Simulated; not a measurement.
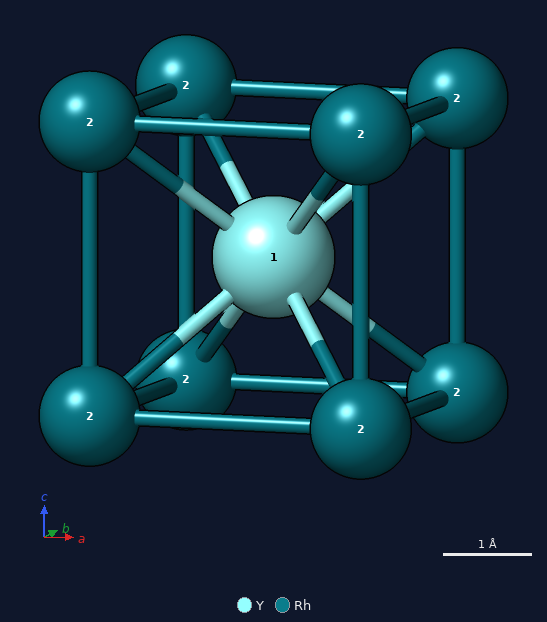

**Figure 1.** The structure (ball-and-stick view of the cell of the calculation, seen slightly off an axis; atoms are numbered from 1 in the order of the input). An atom can appear more than once, as a periodic image. Near neighbours in the periodic cell (some may lie outside the picture): Y has 8 Rh at 2.89 Å and 6 Y at 3.30 to 3.41 Å; Rh has 6 Rh at 3.30 to 3.41 Å and 8 Y at 2.89 Å.

# Single-point calculation, with input and output: YRh

- system: YRh (P4/mmm, 2 atoms in the cell)
- method: DFT PBEsol, scalar-relativistic, plane waves, PAW, no spin polarisation

The structure derives from an entry of the Crystallography Open Database. It belongs to a series of runs on one base structure; here: strain -0.030 along x and y, +0.000 along z, atoms carried along. Figures and captions count atoms from 1; the log counts them from 0 in places.

Log:
```
Engine: dft, aarch64-unknown-linux-gnu
Pseudopotentials: kind: paw
Pseudopotential: Y, paw, valence charge 11, recommended cutoff 420 eV (normal), Y.paw
Pseudopotential: Rh, paw, valence charge 17, recommended cutoff 420 eV (normal), Rh.paw
Functional definition: PBEsol
  exchange = pbesol_x
  correlation = pbesol_c
Crystal: 2 atoms, lattice volume = 37.210 Å³
Basis set: ecut = 420 eV, 739 PW (Γ), exchange–correlation on 48×48×48 points (8 copies of the dense FFT grid, shifted against one another)
Bands: 18, of which v1, the nominal top of the filled ones, is band 14 counted from 1 (13 counted from 0)
Symmetry: 16 space group operations
Space group: P4/mmm (ITA 123), of the structure as read, at distance tolerance 3.3e-5 Å
k-points: 288 of 2744
Non-local potential: Y, projectors of the file, l = 0: 3, l = 1: 2, l = 2: 2, l = 3: 1
Non-local potential: Rh, projectors of the file, l = 0: 3, l = 1: 2, l = 2: 2, l = 3: 1
PAW form: soft (Blöchl's): semilocal exchange-correlation on the pseudo side does not see the compensation charge
PAW frozen core: Y, regenerated for the run's functional, and the local potential with it (the file was generated under x = pbe(κ = 0.804, μ = 0.2195149727645171), c = pbe(β = 0.06672455060314922))
PAW frozen core: Rh, regenerated for the run's functional, and the local potential with it (the file was generated under x = pbe(κ = 0.804, μ = 0.2195149727645171), c = pbe(β = 0.06672455060314922))
PAW one-centre angular grid: Y, 590 points (default); XC on 64 Gauss nodes
PAW one-centre angular grid: Rh, 590 points (default); XC on 64 Gauss nodes
Initial density: superposition of atomic densities (neutral atoms: chi_scale 0, normalization atom), corrected by the library's trained network
Initial wavefunctions: pseudopotential atomic-orbital guess
Functional: x = pbesol(κ = 0.804, μ = 0.12345679012345678), c = pbesol(β = 0.046)
SCF iter   1: F=—  HF=-10135.410746 eV  |F-HF|=—  |Δ(HF+E_count)|=         —  Δρ=1.09e-2  dr2=5.96e-2  ethr=1.77e-3  ⟨swp⟩=4.1  Hψ=20963  notcnv=0
preconditioner: auto → none  [metal: Δε(μ)=0.002 eV  Ē_g=11.640 eV  σ=0.150 eV  W_gap=0.01  n_scr=6 (ndim 8)  ℏωp=25.8 eV  f_vac=0.000  D(μ)=0.88/eV (n_scr^D=6)  sad-step TF]
SCF iter   2: F=—  HF=-10135.406722 eV  |F-HF|=—  |Δ(HF+E_count)|=   4.02e-3  Δρ=6.16e-3  dr2=2.20e-2  ethr=2.13e-4  ⟨swp⟩=1.0  Hψ=7488  notcnv=0
SCF iter   3: F=—  HF=-10135.403910 eV  |F-HF|=—  |Δ(HF+E_count)|=   2.81e-3  Δρ=7.79e-4  dr2=2.01e-4  ethr=7.86e-5  ⟨swp⟩=1.8  Hψ=5456  notcnv=0
SCF iter   4: F=—  HF=-10135.403906 eV  |F-HF|=—  |Δ(HF+E_count)|=   3.81e-6  Δρ=1.78e-4  dr2=7.29e-6  ethr=7.17e-7  ⟨swp⟩=2.1  Hψ=6846  notcnv=0
SCF iter   5: F=—  HF=-10135.403919 eV  |F-HF|=—  |Δ(HF+E_count)|=   1.23e-5  Δρ=2.22e-5  dr2=9.66e-8  ethr=2.60e-8  ⟨swp⟩=2.5  Hψ=8273  notcnv=0
SCF iter   6: F=-10135.403919 eV  HF=-10135.403919 eV  |F-HF|=1.80e-9  |Δ(HF+E_count)|=   1.15e-8  Δρ=4.46e-6  dr2=3.75e-9  ethr=3.45e-10  ⟨swp⟩=5.5  Hψ=31869  notcnv=0
SCF 1 converged in 6 iterations: F = -10135.403919 eV  dr2 = 3.75e-9
  greatest PAW one-centre occupation: 1.000 electrons in one spin orbital (limit 2), on the Rh atom at site 1 (counted from 0), in its partial waves of l = 0
```

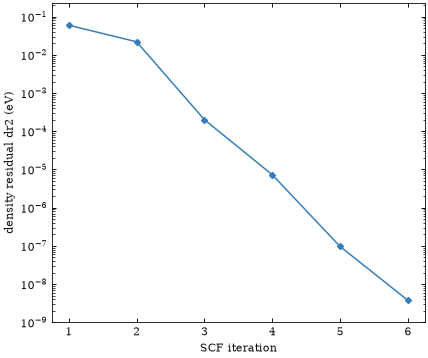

**Figure 2.** Convergence of the self-consistent field: density residual dr2 against the SCF iteration. The residual falls at every step.

```
SCF converged after 6 iterations
Free energy (F): -10135.403919 eV
Harris-Foulkes:  -10135.403919 eV  (|F-HF|=1.80e-9)
Internal energy: -10135.393645 eV  (E = F + TS)
E sigma→0 (E₀):  -10135.398782 eV
Entropy (-TS):   -0.010274 eV (-5.137 meV/atom)
Fermi energy:    16.664167 eV
--- Per-component energies (eV) ---
  E_band       = -211.556410
  E_kinetic    = 885.189710
  E_local      = -2466.574041  (includes V_loc(G=0)·N_el)
  E_nonlocal   = 411.213107
  E_hartree    = 883.563389
  E_xc         = -394.715012
  E_vxc        = -479.300098  (∫ρ·V_xc dr)
  E_paw        = -6299.044111  (= ΣΔE_a)
  E_vpaw       = -329.213747  (= ΣTr[D̂ρ^β])
  E_aug_tail   = 0.000853  (compensation charges beyond the density's cutoff)
  E_ewald      = -3155.452512
  E_core_change = 0.424972  (= ΣΔE_core)
  E_smearing   = -0.010274  (= −TS)
  E_closure    = -0.000000  (closes the sum)
  Σ components = -10135.403919   (vs F -10135.403919, Δ=0.00e0)
--- Forces (eV/Å), atoms counted from 1 ---
  atom   1  Y      0.00000000     0.00000000     0.00000000
  atom   2  Rh    -0.00000000     0.00000000     0.00000000
  max |Σ_I F_I| component: 1.97e-30 eV/Å
--- Stress (GPa, compression-positive) ---
        5.539381       0.000000       0.000000
        0.000000       5.539381       0.000000
        0.000000       0.000000       4.613036
  P = ⅓ Tr σ = 5.2306 GPa (52.306 kbar)
--- Band table (eV; the first three rows and the last of 288) ---
  k-point 0: bands = ["-61.3772", "-29.3203", "-29.3111", "-29.3111", "-25.2154", "-5.0664", "-5.0213", "-5.0213", "10.5928", "12.3759", "12.4229", "14.8144", "14.8144", "14.9781", "18.8089", "19.1227", "22.9484", "22.9484"]
  k-point 1: bands = ["-61.3771", "-29.3224", "-29.3109", "-29.3109", "-25.2122", "-5.0978", "-5.0202", "-5.0202", "10.6949", "12.4452", "12.4606", "14.8104", "14.8104", "14.9929", "18.7184", "19.1361", "22.4971", "22.4971"]
  k-point 2: bands = ["-61.3769", "-29.3284", "-29.3105", "-29.3105", "-25.2033", "-5.1847", "-5.0170", "-5.0170", "10.9920", "12.5709", "12.6420", "14.8008", "14.8008", "15.0350", "18.4633", "19.1413", "21.6785", "21.6785"]
  k-point 287: bands = ["-61.3713", "-29.3479", "-29.3479", "-29.3426", "-25.0456", "-5.5977", "-5.5977", "-5.4716", "14.0738", "14.1598", "14.1598", "15.3680", "15.5598", "15.5598", "15.9383", "16.0649", "21.9674", "23.8073"]
```

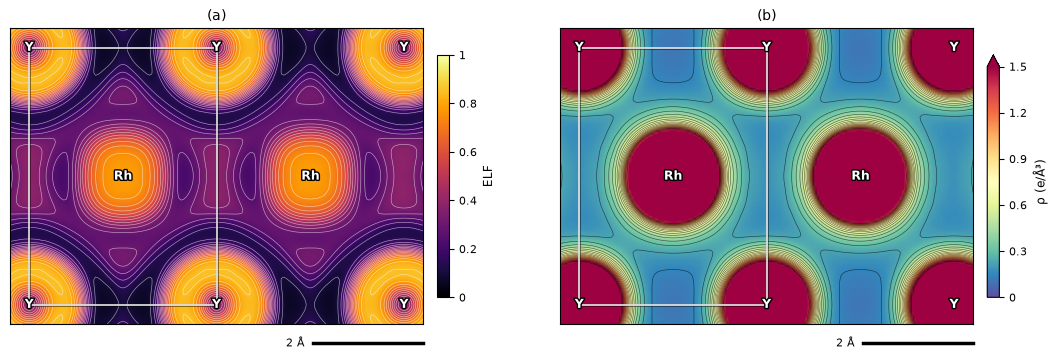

**Figure 3.** (a) electron localisation function; (b) valence charge density (pseudo) on the (11̄0) plane of the conventional cell. Atoms in the plane: Y and Rh. Y–Rh (2.89 Å): ρ at the midpoint is about 0.24 e/Å³; the ELF is about 0.20 at the midpoint; no localised pair between them. Y–Y (3.41 Å): ρ is about 0.11 e/Å³ halfway; the ELF is about 0.10 at the midpoint (no localised pair between them). Rh–Rh (3.41 Å): ρ is about 0.18 e/Å³ halfway; the ELF is about 0.40 at the midpoint (no shared electron pair). Away from the nuclei the density in this plane falls to 0.11 e/Å³ at its lowest. The strong features right at Y and Rh lie inside the PAW spheres (semicore, d or f shells) and say nothing about bonding. In a PAW calculation such maps are meaningful between the atoms, not at the nuclei.

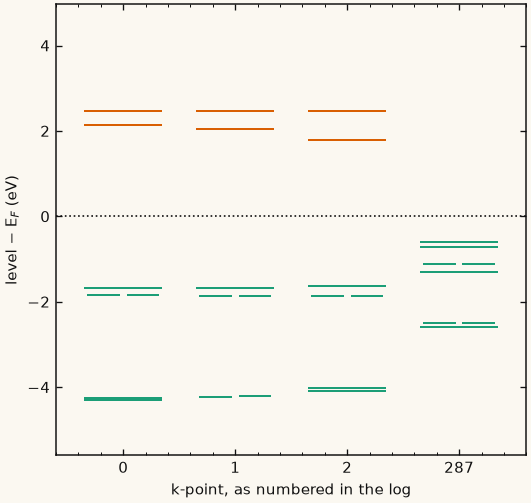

**Figure 4.** Kohn–Sham levels near the Fermi level (dotted) at the few k-points that the log prints; levels within 0.02 eV of each other stand side by side. The system is metallic on the full mesh.

This output came from the following input.

Input:
```yaml
crystal:
  lattice:
    - [3.30479, 0.0, 0.0]
    - [0.0, 3.30479, 0.0]
    - [0.0, 0.0, 3.407]
  atoms:
    - { symbol: "Y", position: [0.5, 0.5, 0.5] }
    - { symbol: Rh, position: [0.0, 0.0, 0.0] }
basis:
  ecutwfc: 420
kpoints:
  mp_grid: { grid: [14, 14, 14] }
hamiltonian:
  xc: pbesol
scf:
  occupations: { method: gaussian, width: 0.15 }
output:
  forces: true
  stress: true
  eigenvalues: true
  write_density: true
  write_potential: true
  elf: true
  volumetric_format: npy
```

Launch command:
```bash
dft run input.yaml --threads 1 --pin off --max-ram 2560MiB --backend cpu --events-out ev --progress --plain --runs-dir out
```

Key numbers:

| quantity | value |
| --- | --- |
| outcome | converged |
| space group (tolerance 0.01 Å) | P4/mmm (123) |
| electrons treated | 28 |
| free energy | −10135.4039 eV |
| Fermi energy | 16.664 eV |
| gap on the k-point mesh | none (metallic) |
| pressure | 5.23 GPa |
| largest force (length of the vector) | under 0.001 eV/Å |
| hardware | 1 thread of Arm Neoverse V1, 24 GiB of memory available, shared host |
| wall time | 13 s |
| peak memory | 0.42 GiB |

Notes:

The cell is under a pressure of 5.2 GPa at this level, so it is not at its equilibrium volume.
